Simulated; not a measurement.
**Si, Si64Ni defect cell, CuSi64 defect cell: relaxing cell and atoms, single point and relaxing the atoms**

The task, for Si, Si64Ni defect cell, CuSi64 defect cell: 6 runs in a chain (relaxing cell and atoms, single point and relaxing the atoms).

Computed with an electronic-structure code (DFT PBE, scalar-relativistic, plane waves, PAW, unless a step's input says otherwise).

**Experimental background.**

Silicon, diamond-cubic phase (Si-I, Fd-3m): measured properties

Q: What are the lattice dimensions?
A: X-ray diffraction at room temperature on 99.999% pure silicon compressed in helium gives a zero-pressure volume of 20.021 ± 0.001 Å³ per atom from a Vinet fit [2]. A Birch–Murnaghan fit to the same data gives about 0.01 Å³ less [2], so the choice of equation outweighs the quoted error. EXAFS on a reference crystal gives a Si–Si distance of 2.355 ± 0.003 Å [8]. A static calculation omits zero-point expansion, which enlarges the volume by roughly 0.5%; thermal expansion up to room temperature adds much less.

Q: How stiff is the crystal?
A: Phonon imaging of an undoped [100] platelet at ambient conditions gives C₁₁ = 165.7, C₁₂ = 63.9 and C₄₄ = 79.5 GPa, from a fit that leaves out the undetected fast transverse mode [6]. At 7.75 GPa the constants are 196.9, 104 and 80 GPa [6]. The ambient set implies a bulk modulus near 98 GPa, the usual value. The Vinet fit gives 101.5 ± 0.3 GPa with a pressure derivative of 3.43 ± 0.05 [2]; this derivative is unusually low (about 4.2 is usual), and since the two parameters are correlated, they are best used together. For the third-order combination C₁₁₁ + 2C₁₁₂, phonon imaging gives −1860 GPa, beside −1854 and −1729 GPa quoted from earlier experiments [6].

Q: What is the band gap?
A: The indirect optical gap is 1.1230 ± 0.0023 eV at 293 K, measured by transmittance on a non-irradiated, high-resistivity phosphorus-doped crystal [1]. It is the intercept of a straight line fitted to the square root of the absorption coefficient between 1.2 and 1.3 eV [1], so it still contains phonon and exciton energies. Electron–phonon coupling places the gap below that of a static lattice: zero-point motion lowers it by roughly 0.06 eV, and warming to room temperature by roughly another 0.05 eV.

Q: What other spectroscopic values are there?
A: Second-derivative ellipsometry at room temperature places the E₁ and E₂ critical points at 3.4 and 4.3 eV; the silicon wafer lay under a suboxide layer, and the source assigns both features to the wafer [4]. The refractive index, derived from reflectance, is 3.476 ± 0.014 at 1543 nm and 3.441 ± 0.025 at 2140 nm [3]. At 2504 and 3011 nm it is 3.31 and 3.30, each ± 0.16 [3]; this apparent drop lies within the error and should not be read as dispersion. The Raman line of a silicon substrate beneath ReS₂ lies at 520.7 cm⁻¹ at room temperature [5]. In photoemission from clean p-type Si(100), the Si 2p level lies 98.90 ± 0.05 eV below the valence-band edge, which was found by linear extrapolation [7].

Q: Up to what pressure does this phase persist?
A: On compression in helium at room temperature, diffraction peaks of the β-tin and Imma phases appear at 13.1 GPa, alongside those of the diamond phase [2]. This is an onset on loading, and the equilibrium transition pressure may be lower.

Sources

[1] "Influence of radiation damage on the absorption of near-infrared light in silicon" (2019, arXiv:1905.03874)
[2] "Quasi-hydrostatic equation of state of silicon up to 1 megabar at ambient temperature" (2019, doi:10.1038/s41598-019-51931-1)
[3] "Tunable Optical Coherence Tomography in the Infrared Range Using Visible Photons" (2017, arXiv:1710.02343)
[4] "Investigation of physical and electrical properties of a suboxide layer at Si/Si-hexafluoride interface" (2024, doi:10.1038/s41598-024-63377-1)
[5] "Raman vibrational spectra of bulk to monolayer ReS2 with lower symmetry" (2015, arXiv:1502.02835)
[6] "Equation of State, Stability, Anisotropy and Nonlinear Elasticity of Diamond-Cubic (ZB) Silicon by Phonon Imaging at High Pressure" (2010, arXiv:1007.2730)
[7] "Effects of Annealing Ambient on the Characteristics of LaAlO3 Films Grown by Atomic Layer Deposition" (2017, doi:10.1186/s11671-017-1889-z)
[8] "High resolution scanning tunnelling microscopy and extended x-ray-absorption fine structure study of the (533) silicide structure on Cu(001)" (2013, arXiv:1308.2076)

The values used for the comparison:

“Dopant-enhanced solid phase epitaxy in buried amorphous silicon layers”, 2010, arxiv:1007.5372 quotes, for a bulk crystal of Si at 0 K: band gap 1.1692 eV.

How close the calculation comes is told below.

## Step 1: Starting point

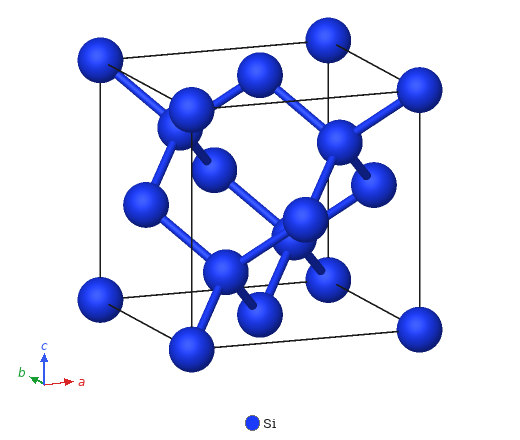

Start, viewed slightly off an axis; silicon blue. Atoms on the faces are drawn again on the opposite ones. The cell drawn here is the conventional one.

As a file:

```cif
data_structure
_symmetry_space_group_name_H-M 'P 1'
_symmetry_Int_Tables_number 1
_cell_length_a 3.8608
_cell_length_b 3.8608
_cell_length_c 3.8608
_cell_angle_alpha 60.000
_cell_angle_beta 60.000
_cell_angle_gamma 60.000
_cell_volume 40.69
loop_
_atom_site_label
_atom_site_type_symbol
_atom_site_fract_x
_atom_site_fract_y
_atom_site_fract_z
_atom_site_occupancy
Si1 Si 0.00000 0.00000 0.00000 1
Si2 Si 0.25000 0.25000 0.25000 1
```

## Step 2: Relaxing cell and atoms: Si, no spin

input.yaml reads:

```yaml
crystal:
  lattice:
    - [0.0, 2.73, 2.73]
    - [2.73, 0.0, 2.73]
    - [2.73, 2.73, 0.0]
  atoms:
    - { symbol: Si, position: [0.0, 0.0, 0.0] }
    - { symbol: Si, position: [0.25, 0.25, 0.25] }
scf:
  occupations: { method: gaussian, width: 0.02 }
output:
  forces: true
  stress: true
  eigenvalues: true
kpoints:
  mp_grid: { grid: [18, 18, 18] }
hamiltonian:
  xc: pbe
relax:
  f_tol: 0.005
  adjacent_minimum: "off"
  cell: { stress_tol: 0.02 }
```

Command:

```
> dft run input.yaml --threads 4 --pin off --max-ram 14336MiB --backend cpu --events-out ev --progress --plain --runs-dir out
```

The log of the run:

```text
Warning: RAYON_NUM_THREADS=4 ignored (pool sized by the plan → 4); use --threads N
Engine: dft, x86_64-unknown-linux-gnu
Pseudopotentials: kind: paw
Pseudopotential: Si, paw, valence charge 4, recommended cutoff 420 eV (normal), Si.paw
Functional definition: PBE
  parameter kappa = 0.804
  parameter beta = 0.06672455060314922
  exchange = pbe_x(kappa = kappa, mu = beta*pi^2/3)
  correlation = pbe_c(beta = beta)
Crystal: 2 atoms, lattice volume = 40.693 Å³
Basis set: ecut = 420 eV, 821 PW (Γ), exchange–correlation on 54×54×54 points (8 copies of the dense FFT grid, shifted against one another)
Bands: 8, of which v1, the nominal top of the filled ones, is band 4 counted from 1 (3 counted from 0)
Symmetry: 48 space group operations
Space group: Fd-3m (ITA 227), of the structure as read, at distance tolerance 3.4e-5 Å
k-points: 195 of 5832
Non-local potential: Si, projectors of the file, l = 0: 2, l = 1: 2, l = 2: 2
PAW form: soft (Blöchl's): semilocal exchange-correlation on the pseudo side does not see the compensation charge
PAW one-centre angular grid: Si, 110 points (default); XC on 64 Gauss nodes
Initial density: superposition of atomic densities (neutral atoms: chi_scale 0, normalization atom), corrected by the library's trained network
Initial wavefunctions: pseudopotential atomic-orbital guess
Functional: x = pbe(κ = 0.804, μ = 0.2195149727645171), c = pbe(β = 0.06672455060314922)
SCF iter   1: F=—  HF=-1271.619582 eV  |F-HF|=—  |Δ(HF+E_count)|=         —  Δρ=1.30e-3  dr2=4.29e-4  ethr=1.77e-3  ⟨swp⟩=6.2  Hψ=14196  notcnv=0
preconditioner: auto → none  [insulator: Δε(μ)=0.611 eV  Ē_g=9.396 eV  σ=0.020 eV  W_gap=1.00  n_scr=8 (ndim 8)  ℏωp=16.5 eV  f_vac=0.000  D(μ)=0.00/eV (n_scr^D=0)  ε∞_Penn≈4.1]
SCF iter   2: F=—  HF=-1271.619950 eV  |F-HF|=—  |Δ(HF+E_count)|=   3.68e-4  Δρ=5.29e-4  dr2=6.44e-5  ethr=5.36e-6  ⟨swp⟩=2.1  Hψ=3987  notcnv=0
SCF iter   3: F=—  HF=-1271.620001 eV  |F-HF|=—  |Δ(HF+E_count)|=   5.13e-5  Δρ=9.90e-5  dr2=2.49e-6  ethr=8.06e-7  ⟨swp⟩=2.0  Hψ=2340  notcnv=0
iter 4 did not close the SCF: its close was put off for the readings that it lacked (scf_convergence_deferred on its scf_iter line)
SCF iter   4: F=-1271.620003 eV  HF=-1271.620003 eV  |F-HF|=1.93e-8  |Δ(HF+E_count)|=   1.73e-6  Δρ=1.22e-5  dr2=3.90e-8  ethr=3.12e-8  ⟨swp⟩=2.0  Hψ=2340  notcnv=0
iter 5 did not close the SCF: its close was put off for the readings that it lacked (scf_convergence_deferred on its scf_iter line)
SCF iter   5: F=-1271.620003 eV  HF=-1271.620003 eV  |F-HF|=3.23e-10  |Δ(HF+E_count)|=   2.46e-8  Δρ=1.06e-6  dr2=1.71e-10  ethr=4.87e-10  ⟨swp⟩=2.9  Hψ=2388  notcnv=0
SCF iter   6: F=-1271.620003 eV  HF=-1271.620003 eV  |F-HF|=2.27e-13  |Δ(HF+E_count)|=  3.53e-10  Δρ=2.29e-8  dr2=1.72e-13  ethr=2.13e-12  ⟨swp⟩=1.0  Hψ=4677  notcnv=0
SCF 1 converged in 6 iterations: F = -1271.620003 eV  dr2 = 1.72e-13
relax step   1: F+E_penalty+E_count = -1271.62000256 eV  Δ(F+E_penalty+E_count) = +0.000e0 eV  max|allowed force component| = 1.850e-17 eV/Å  Δτ_max = 0.0000 Å  P = +0.505 GPa  Ω = 40.693 Å³  (6 SCF iters, dr2 threshold 1.00e-7 eV, accepted)
Crystal: 2 atoms, lattice volume = 40.867 Å³
Initial density: handed on by an earlier stage of this run
Initial wavefunctions: those handed on with the density
iter 1 solved again at ethr=4.09e-7 eV; its pass at ethr=3.10e-3 eV (dr2=3.27e-5 eV) is discarded
SCF iter   1: F=—  HF=-1271.620323 eV  |F-HF|=—  |Δ(HF+E_count)|=         —  Δρ=2.43e-4  dr2=3.39e-5  ethr=4.09e-7  ⟨swp⟩=2.2  Hψ=14214  notcnv=0
preconditioner: auto → none  [insulator: Δε(μ)=0.618 eV  Ē_g=9.375 eV  σ=0.020 eV  W_gap=1.00  n_scr=8 (ndim 8)  ℏωp=16.4 eV  f_vac=0.000  D(μ)=0.00/eV (n_scr^D=0)  ε∞_Penn≈4.1]
SCF iter   2: F=—  HF=-1271.620318 eV  |F-HF|=—  |Δ(HF+E_count)|=   4.91e-6  Δρ=9.65e-5  dr2=4.76e-6  ethr=4.09e-7  ⟨swp⟩=1.3  Hψ=1727  notcnv=0
SCF iter   3: F=-1271.620317 eV  HF=-1271.620317 eV  |F-HF|=2.90e-8  |Δ(HF+E_count)|=   8.51e-7  Δρ=1.07e-5  dr2=3.47e-8  ethr=2.50e-9  ⟨swp⟩=3.3  Hψ=6899  notcnv=0
SCF 2 converged in 3 iterations: F = -1271.620317 eV  dr2 = 3.47e-8
relax step   2: F+E_penalty+E_count = -1271.62031727 eV  Δ(F+E_penalty+E_count) = -3.147e-4 eV  max|allowed force component| = 8.905e-17 eV/Å  Δτ_max = 0.0000 Å  P = +0.119 GPa  Ω = 40.867 Å³  energy of the carried Pulay correction = -2.386e-5 eV  (3 SCF iters, dr2 threshold 2.00e-7 eV, accepted)
Crystal: 2 atoms, lattice volume = 40.921 Å³
iter 1 solved again at ethr=4.19e-8 eV; its pass at ethr=3.10e-3 eV (dr2=3.36e-6 eV) is discarded
SCF iter   1: F=—  HF=-1271.620327 eV  |F-HF|=—  |Δ(HF+E_count)|=         —  Δρ=7.84e-5  dr2=3.47e-6  ethr=4.19e-8  ⟨swp⟩=2.1  Hψ=14150  notcnv=0
preconditioner: auto → none  [insulator: Δε(μ)=0.622 eV  Ē_g=9.370 eV  σ=0.020 eV  W_gap=1.00  n_scr=8 (ndim 8)  ℏωp=16.4 eV  f_vac=0.000  D(μ)=0.00/eV (n_scr^D=0)  ε∞_Penn≈4.1]
SCF iter   2: F=—  HF=-1271.620330 eV  |F-HF|=—  |Δ(HF+E_count)|=   3.41e-6  Δρ=3.27e-5  dr2=5.33e-7  ethr=4.19e-8  ⟨swp⟩=1.4  Hψ=1763  notcnv=0
SCF iter   3: F=-1271.620330 eV  HF=-1271.620330 eV  |F-HF|=5.33e-9  |Δ(HF+E_count)|=   1.92e-8  Δρ=4.06e-6  dr2=4.86e-9  ethr=4.40e-10  ⟨swp⟩=3.0  Hψ=6252  notcnv=0
SCF 3 converged in 3 iterations: F = -1271.620330 eV  dr2 = 4.86e-9
relax step   3: F+E_penalty+E_count = -1271.62033010 eV  Δ(F+E_penalty+E_count) = -1.284e-5 eV  max|allowed force component| = 1.249e-16 eV/Å  Δτ_max = 0.0000 Å  P = +0.001 GPa  Ω = 40.921 Å³  energy of the carried Pulay correction = -3.121e-5 eV  (3 SCF iters, dr2 threshold 3.52e-8 eV, accepted)
Initial wavefunctions: pseudopotential atomic-orbital guess (no wavefunctions were taken with the density)
iter 1 solved again at ethr=9.19e-8 eV; its pass at ethr=3.10e-3 eV (dr2=7.35e-6 eV) is discarded
SCF iter   1: F=—  HF=-1271.620359 eV  |F-HF|=—  |Δ(HF+E_count)|=         —  Δρ=5.36e-6  dr2=5.46e-9  ethr=9.19e-8  ⟨swp⟩=3.0  Hψ=18936  notcnv=0
preconditioner: auto → none  [insulator: Δε(μ)=0.623 eV  Ē_g=9.370 eV  σ=0.020 eV  W_gap=1.00  n_scr=8 (ndim 8)  ℏωp=16.4 eV  f_vac=0.000  D(μ)=0.00/eV (n_scr^D=0)  ε∞_Penn≈4.1]
SCF iter   2: F=—  HF=-1271.620363 eV  |F-HF|=—  |Δ(HF+E_count)|=   4.18e-6  Δρ=2.85e-6  dr2=1.55e-9  ethr=6.82e-11  ⟨swp⟩=2.0  Hψ=2340  notcnv=0
SCF iter   3: F=—  HF=-1271.620363 eV  |F-HF|=—  |Δ(HF+E_count)|=   4.52e-9  Δρ=4.22e-7  dr2=7.34e-11  ethr=1.93e-11  ⟨swp⟩=2.1  Hψ=2305  notcnv=0
SCF iter   4: F=—  HF=-1271.620363 eV  |F-HF|=—  |Δ(HF+E_count)|=  5.23e-12  Δρ=1.64e-7  dr2=8.10e-12  ethr=1.00e-12  ⟨swp⟩=2.0  Hψ=2331  notcnv=0
SCF iter   5: F=-1271.620363 eV  HF=-1271.620363 eV  |F-HF|=2.27e-13  |Δ(HF+E_count)|=  1.82e-12  Δρ=1.56e-8  dr2=4.00e-14  ethr=1.00e-12  ⟨swp⟩=5.0  Hψ=5456  notcnv=0
SCF 4 converged in 5 iterations: F = -1271.620363 eV  dr2 = 4.00e-14
relax step   4: F+E_penalty+E_count = -1271.62036311 eV  Δ(F+E_penalty+E_count) = -3.300e-5 eV  max|allowed force component| = 8.327e-17 eV/Å  Δτ_max = 0.0000 Å  P = +0.003 GPa  Ω = 40.921 Å³  stress off target by 2.87e-3 GPa  SCF on the basis re-selected at this cell (its energy is not comparable with the rows above)  (5 SCF iters)
basis re-selected at this cell: Δ(F+E_penalty+E_count) = -3.300e-5 eV, ΔP = +0.002 GPa vs the last step (what re-selecting the basis moved, of the pressure what is left beyond the Pulay correction that the steps carried, after the strain that the cell walked since its last selection, with what the two solves' SCF thresholds leave and, on support functions, any second-order correction that the steps lacked; it is no measure of the basis error at this ecutwfc). This SCF's stress stands 2.87e-3 GPa from its target on what of the cell is left free (relax.cell.stress_tol is 2.00e-2 GPa) and its largest allowed force component is 8.33e-17 eV/Å (relax.f_tol is 5.00e-3 eV/Å): within both
SCF converged after 5 iterations
Free energy (F): -1271.620363 eV
Harris-Foulkes:  -1271.620363 eV  (|F-HF|=2.27e-13)
Internal energy: -1271.620363 eV  (E = F + TS)
E sigma→0 (E₀):  -1271.620363 eV
Fermi energy:    6.314020 eV
--- Per-component energies (eV) ---
  E_band       = 8.012544
  E_kinetic    = 80.133359
  E_local      = -56.147322  (includes V_loc(G=0)·N_el)
  E_nonlocal   = 51.750837
  E_hartree    = 15.174759
  E_xc         = -110.121497
  E_vxc        = -93.152086  (∫ρ·V_xc dr)
  E_paw        = -1025.528205  (= ΣΔE_a)
  E_vpaw       = -4.921776  (= ΣTr[D̂ρ^β])
  E_aug_tail   = 0.000013  (compensation charges beyond the density's cutoff)
  E_ewald      = -226.882308
  E_smearing   = -0.000000  (= −TS)
  E_closure    = -0.000000  (closes the sum)
  Σ components = -1271.620363   (vs F -1271.620363, Δ=0.00e0)
--- Forces (eV/Å), atoms counted from 1 ---
  atom   1  Si    -0.00000000    -0.00000000    -0.00000000
  atom   2  Si     0.00000000    -0.00000000    -0.00000000
  max |Σ_I F_I| component: 2.31e-17 eV/Å
--- Stress (GPa, compression-positive) ---
        0.002874      -0.000000      -0.000000
       -0.000000       0.002874      -0.000000
       -0.000000      -0.000000       0.002874
  P = ⅓ Tr σ = 0.0029 GPa (0.029 kbar)
--- Band table (eV; the first three rows and the last of 195) ---
  k-point 0: bands = ["-5.8102", "6.0029", "6.0029", "6.0029", "8.5549", "8.5549", "8.5549", "9.1187"]
  k-point 1: bands = ["-5.7705", "5.5693", "5.9368", "5.9368", "8.5977", "8.6517", "8.6517", "9.4413"]
  k-point 2: bands = ["-5.6517", "4.6623", "5.7704", "5.7704", "8.4848", "8.8971", "8.8971", "10.2809"]
  k-point 194: bands = ["-1.5954", "-1.5954", "2.2668", "2.2668", "9.8829", "9.8829", "11.3424", "11.3424"]
--- Relaxed structure (3 steps of the walk, 3 accepted, 1 SCFs on fresh bases) ---
  F+E_penalty+E_count = -1271.62036311 eV   max|allowed force component| = 8.327e-17 eV/Å   (the final SCF, on the basis selected at the relaxed cell)
  cell:  # Å, volume = 40.9209 Å³
    - [-7.643058049343383e-35, 2.7350914364181174, 2.7350914364181174]
    - [2.7350914364181174, -2.675070317270185e-34, 2.7350914364181174]
    - [2.7350914364181174, 2.7350914364181174, 3.821529024671689e-35]
  atoms:
    - { symbol: Si, position: [-8.67138787536988e-35, 3.9682622480506237e-35, -1.6166994343909948e-35] }
    - { symbol: Si, position: [0.25, 0.25, 0.25] }
```

Run time: 5.9 s. Hardware: 4 threads of Intel Xeon at 2.70GHz, shared host; peak memory 0.42 GiB.

The steps of the relaxation:

```csv
step,energy from step 1 (eV/cell),largest force component (eV/Å),pressure (GPa),volume (Å³)
1,0.0000,0.0000,0.51,40.69
2,-0.0003,0.0000,0.12,40.87
3,-0.0003,0.0000,0.00,40.92
4,-0.0004,0.0000,0.00,40.92
```

Step 1 is the start. Step 4 repeats the geometry before it on a plane-wave basis chosen anew for that cell, so its energy need not be comparable with the rows above.

Lengths and angles in the start's conventional setting:

|  | before | after | change |
| --- | --- | --- | --- |
| a (Å) | 5.460 | 5.470 | +0.2 % |
| b (Å) | 5.460 | 5.470 | +0.2 % |
| c (Å) | 5.460 | 5.470 | +0.2 % |
| volume (Å³/atom) | 20.35 | 20.46 | +0.6 % |
| shortest distance (Å) | 2.364 | 2.369 | +0.2 % |
| space group (0.01 Å) | Fd-3m | Fd-3m | same |

The run keeps the 48 symmetry operations of the start, so it could not have lowered the symmetry.

(Continued in part 2 of 4.)
